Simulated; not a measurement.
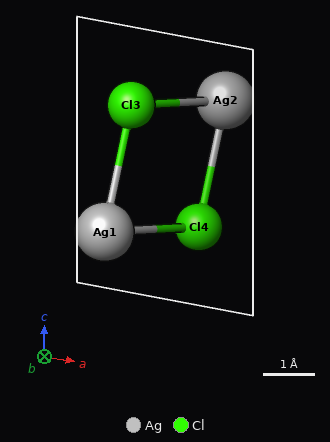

*The input geometry (ball-and-stick view of the cell of the calculation, along the b axis; atoms are numbered from 1 in the order of the input).*

## Single-point calculation of AgCl (charge −0.25)

System: AgCl (4 atoms in the cell, total charge −0.25).
Method: DFT PBE, scalar-relativistic, plane waves, PAW, no spin polarisation.

The structure derives from an entry of the Crystallography Open Database. Figures and captions count atoms from 1; the log counts them from 0 in places.

Output:
```
Engine: dft, aarch64-unknown-linux-gnu
Pseudopotentials: kind: paw
Pseudopotential: Ag, paw, valence charge 19, recommended cutoff 420 eV (normal), Ag.paw
Pseudopotential: Cl, paw, valence charge 7, recommended cutoff 420 eV (normal), Cl.paw
Functional definition: PBE
  parameter kappa = 0.804
  parameter beta = 0.06672455060314922
  exchange = pbe_x(kappa = kappa, mu = beta*pi^2/3)
  correlation = pbe_c(beta = beta)
Crystal: 4 atoms, lattice volume = 72.946 Å³
Basis set: ecut = 500 eV, 1861 PW (Γ), exchange–correlation on 54×60×80 points (8 copies of the dense FFT grid, shifted against one another)
Bands: 32, of which v1, the nominal top of the filled ones, is band 26 counted from 1 (25 counted from 0)
Symmetry: 4 space group operations
Space group: P21/m (ITA 11), of the structure as read, at distance tolerance 4.2e-5 Å
k-points: 130 of 384
Non-local potential: Ag, projectors of the file, l = 0: 3, l = 1: 2, l = 2: 2, l = 3: 1
Non-local potential: Cl, projectors of the file, l = 0: 2, l = 1: 2, l = 2: 2
PAW form: soft (Blöchl's): semilocal exchange-correlation on the pseudo side does not see the compensation charge
PAW one-centre angular grid: Ag, 590 points (default); XC on 64 Gauss nodes
PAW one-centre angular grid: Cl, 110 points (default); XC on 64 Gauss nodes
Initial density: superposition of atomic densities (neutral atoms scaled as one to the charged cell's electrons: chi_scale 0, normalization atom), corrected by the library's trained network
Initial wavefunctions: pseudopotential atomic-orbital guess
Functional: x = pbe(κ = 0.804, μ = 0.2195149727645171), c = pbe(β = 0.06672455060314922)
SCF iter   1: F=—  HF=-17338.282828 eV  |F-HF|=—  |Δ(HF+E_count)|=         —  Δρ=2.88e-2  dr2=6.08e-1  ethr=1.77e-3  ⟨swp⟩=6.2  Hψ=16119  notcnv=0
preconditioner: auto → Resta (q_TF=auto, 2.581 Å⁻¹)  ε∞=7.1  [insulator: Δε(μ)=0.058 eV  Ē_g=10.634 eV  σ=0.050 eV  W_gap=0.55  n_scr=24 (ndim 8)  ℏωp=26.2 eV  f_vac=0.004  D(μ)=0.32/eV (n_scr^D=0)  ε∞_Penn≈7.1]
SCF iter   2: F=—  HF=-17338.103340 eV  |F-HF|=—  |Δ(HF+E_count)|=   1.79e-1  Δρ=3.71e-3  dr2=1.25e-2  ethr=1.16e-3  ⟨swp⟩=2.1  Hψ=7122  notcnv=0  defer=198
SCF iter   3: F=—  HF=-17338.103799 eV  |F-HF|=—  |Δ(HF+E_count)|=   4.59e-4  Δρ=2.25e-3  dr2=2.83e-3  ethr=2.39e-5  ⟨swp⟩=2.3  Hψ=6938  notcnv=0  defer=198
SCF iter   4: F=—  HF=-17338.104980 eV  |F-HF|=—  |Δ(HF+E_count)|=   1.18e-3  Δρ=4.07e-4  dr2=9.85e-5  ethr=5.42e-6  ⟨swp⟩=2.0  Hψ=7299  notcnv=0  defer=198
SCF iter   5: F=—  HF=-17338.105020 eV  |F-HF|=—  |Δ(HF+E_count)|=   4.00e-5  Δρ=9.87e-5  dr2=8.97e-6  ethr=1.88e-7  ⟨swp⟩=2.8  Hψ=7449  notcnv=0  defer=198
SCF iter   6: F=—  HF=-17338.105027 eV  |F-HF|=—  |Δ(HF+E_count)|=   7.59e-6  Δρ=2.53e-5  dr2=4.02e-7  ethr=1.72e-8  ⟨swp⟩=2.0  Hψ=6272  notcnv=0  defer=198
SCF iter   7: F=-17338.105027 eV  HF=-17338.105027 eV  |F-HF|=1.48e-8  |Δ(HF+E_count)|=   2.46e-7  Δρ=4.00e-6  dr2=9.53e-9  ethr=1.91e-10  ⟨swp⟩=8.6  Hψ=18227  notcnv=0
SCF 1 converged in 7 iterations: F = -17338.105027 eV  dr2 = 9.53e-9
  greatest PAW one-centre occupation: 1.000 electrons in one spin orbital (limit 2), on the Ag atom at site 1 (counted from 0), in its partial waves of l = 0
```

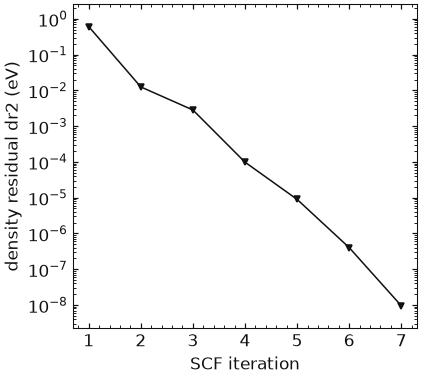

*Convergence of the self-consistent field: density residual dr2 against the SCF iteration.*

The residual falls at every step.

```
SCF converged after 7 iterations
Free energy (F): -17338.105027 eV
Harris-Foulkes:  -17338.105027 eV  (|F-HF|=1.48e-8)
Internal energy: -17338.104622 eV  (E = F + TS)
E sigma→0 (E₀):  -17338.104825 eV
Entropy (-TS):   -0.000405 eV (-0.101 meV/atom)
Fermi energy:    13.238956 eV
--- Per-component energies (eV) ---
  E_band       = -606.441224
  E_kinetic    = 1388.628956
  E_local      = -5970.748250  (includes V_loc(G=0)·N_el)
  E_nonlocal   = 224.689729
  E_hartree    = 2646.862785
  E_xc         = -586.268463
  E_vxc        = -716.886635  (∫ρ·V_xc dr)
  E_paw        = -9128.633558  (= ΣΔE_a)
  E_vpaw       = -825.848630  (= ΣTr[D̂ρ^β])
  E_aug_tail   = 0.000187  (compensation charges beyond the density's cutoff)
  E_ewald      = -5912.636009
  E_smearing   = -0.000405  (= −TS)
  E_closure    = 0.000000  (closes the sum)
  E_deformation_potential = -4.141307  (in the stress; not in F)
  Σ components = -17338.105027   (vs F -17338.105027, Δ=0.00e0)
--- Forces (eV/Å), atoms counted from 1 ---
  atom   1  Ag    -0.00926766     0.00000000    -0.67092091
  atom   2  Ag     0.00926766     0.00000000     0.67092091
  atom   3  Cl     0.14354533     0.00000000     0.64477051
  atom   4  Cl    -0.14354533     0.00000000    -0.64477051
  max |Σ_I F_I| component: 0.00e0 eV/Å
--- Stress (GPa, compression-positive) ---
       12.320026       0.000000      -0.609488
        0.000000      11.999650       0.000000
       -0.609488       0.000000      13.920394
  P = ⅓ Tr σ = 12.7467 GPa (127.467 kbar)
--- Band table (eV; the first three rows and the last of 130) ---
  k-point 0: bands = ["-79.5663", "-79.5633", "-43.1256", "-43.0986", "-43.0966", "-43.0767", "-43.0758", "-43.0726", "-5.2245", "-4.3090", "5.2615", "6.2813", "6.9458", "7.2054", "7.3905", "7.4383", "7.5139", "7.5807", "7.9216", "7.9928", "8.1270", "8.3494", "8.4046", "8.7692", "8.8085", "8.9257", "11.2971", "13.6627", "18.3529", "19.8148", "20.0836", "20.7274"]
  k-point 1: bands = ["-79.5662", "-79.5633", "-43.1253", "-43.0989", "-43.0965", "-43.0768", "-43.0759", "-43.0725", "-5.1729", "-4.3461", "5.1681", "6.2656", "6.7644", "7.0726", "7.2761", "7.3666", "7.3769", "7.6156", "8.0024", "8.0688", "8.0884", "8.1153", "8.6843", "8.8262", "8.9316", "9.1358", "11.7905", "13.9081", "18.3798", "19.2992", "19.9043", "20.4585"]
  k-point 2: bands = ["-79.5662", "-79.5634", "-43.1247", "-43.0995", "-43.0963", "-43.0770", "-43.0761", "-43.0722", "-5.0480", "-4.4423", "5.0841", "5.9945", "6.2353", "7.0525", "7.2310", "7.2433", "7.3915", "7.7119", "7.9839", "8.0327", "8.0951", "8.4663", "8.5847", "8.7636", "9.1491", "9.3895", "13.0422", "14.5095", "17.8274", "18.5350", "19.5197", "20.1404"]
  k-point 129: bands = ["-79.5645", "-79.5645", "-43.1179", "-43.1179", "-43.0816", "-43.0816", "-43.0802", "-43.0802", "-4.3566", "-4.3566", "5.2567", "5.2567", "5.7229", "5.7229", "6.7084", "6.7084", "7.6230", "7.6230", "8.1561", "8.1561", "8.4241", "8.4241", "8.7585", "8.7585", "9.3411", "9.3411", "14.6652", "14.6652", "18.1517", "18.1517", "18.6856", "18.6856"]
--- Bader charges: 4 sites ---
  site symbol  charge [e]  shift [e]
     0     Ag      0.4543     0.0009
     1     Ag      0.4543     0.0009
     2     Cl     -0.5793     0.0009
     3     Cl     -0.5793     0.0009
  estimated error of the sums over rays = 2.6e-4 e
```

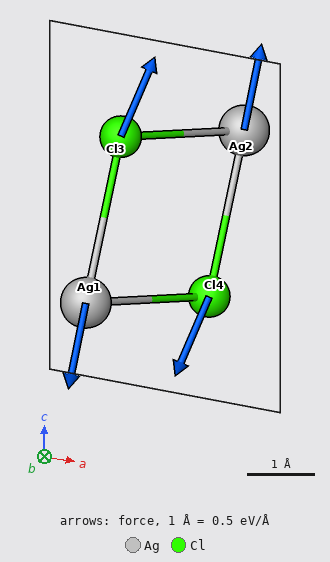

*Forces on the atoms as blue arrows (ball-and-stick view of the cell of the calculation, along the b axis; atoms are numbered from 1 in the order of the input).*

The largest act on Ag1, Ag2 (0.67 eV/Å); Cl3, Cl4 (0.66 eV/Å). The geometry is not a stationary point of this energy.

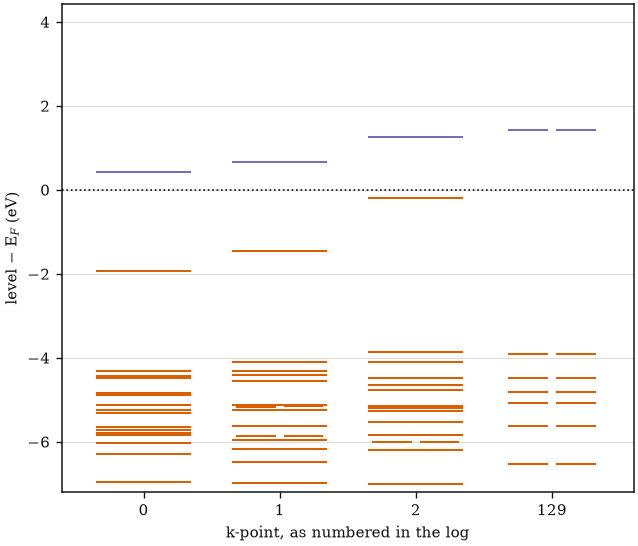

*Kohn–Sham levels near the Fermi level (dotted) at the few k-points that the log prints; levels within 0.02 eV of each other stand side by side.*

The system is metallic on the full mesh.

This output came from the following input.

The input:
```yaml
crystal:
  lattice:
    - [3.53, 0.0, 0.0]
    - [0.0, 4.011, 0.0]
    - [-0.9725508841, 0.0, 5.1520087129]
  atoms:
    - { symbol: Ag, position: [0.157, 0.25, 0.21] }
    - { symbol: Ag, position: [0.843, 0.75, 0.79] }
    - { symbol: Cl, position: [0.308, 0.25, 0.705] }
    - { symbol: Cl, position: [0.692, 0.75, 0.295] }
total_charge: -0.25
basis:
  ecutwfc: 500
  fft_grid_basis: typed
kpoints:
  mp_grid: { grid: [8, 8, 6] }
hamiltonian:
  xc: pbe
  pseudopotentials: { kind: paw }
scf:
  occupations: { method: gaussian, width: 0.05 }
output:
  forces: true
  stress: true
  eigenvalues: true
  bader: true
  write_density: true
  volumetric_format: npy
```

Launched with:
```bash
dft run input.yaml --threads 1 --pin off --max-ram 2560MiB --backend cpu --events-out ev --progress --plain --runs-dir out
```

Summary:

```json
{"quantity": "outcome", "value": "converged"}
{"quantity": "space group (tolerance 0.01 Å)", "value": "P2₁/m (11)"}
{"quantity": "electrons treated", "value": "52.250"}
{"quantity": "free energy", "value": "−17338.1050 eV"}
{"quantity": "Fermi energy", "value": "13.239 eV"}
{"quantity": "gap on the k-point mesh", "value": "none (metallic)"}
{"quantity": "pressure", "value": "12.75 GPa"}
{"quantity": "largest force (length of the vector)", "value": "0.671 eV/Å"}
{"quantity": "hardware", "value": "1 thread of Arm Neoverse N1, 98 GiB of memory available, shared host"}
{"quantity": "wall time", "value": "65 s"}
{"quantity": "peak memory", "value": "0.51 GiB"}
```
